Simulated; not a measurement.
# NbRh: a superstructure and its bands

NbRh (space group P2/m, No. 10), with a = 4.889 Å, b = 2.848 Å, c = 7.051 Å and β = 104.1°. The primitive cell is twice as large as that of a simpler lattice with three atoms a cell, if the elements that take turns on its sites are counted as one. Left: every level that holds over 1.5 % of a small-cell state at that k, drawn alike. Right: the same levels with an area in proportion to that share. Calculated with the r²SCAN functional (a plane-wave cutoff of 500 eV and 8 × 12 × 6 k-points). Zero is the Fermi level. Labels are those of the small cell's zone, taken as ideal.

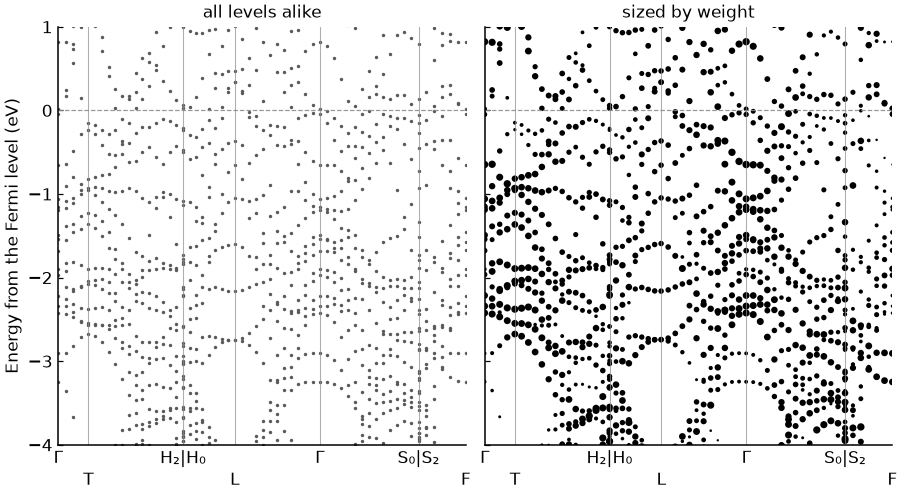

Between −4.0 eV and the Fermi level, 9 % of the weight lies in levels that hold at least 0.8 of a state (levels at one energy counted together), and 32 % in levels under half. Parts of the simple lattice's bands survive, others are split by the order. Deeper bands aren't counted, and may be mixed less or more.

Spin–orbit coupling is left out. The run says nothing on whether this crystal structure is the stable one.

Measured cost: 38 s on 4 threads of Intel Xeon 6975P-C (Granite Rapids), shared host (SCF, states at listed k-points, bands and DOS, r2SCAN, NbRh, 6 atoms, k-mesh 8×12×6, cutoff 500 eV, dense mesh 10×16×8).
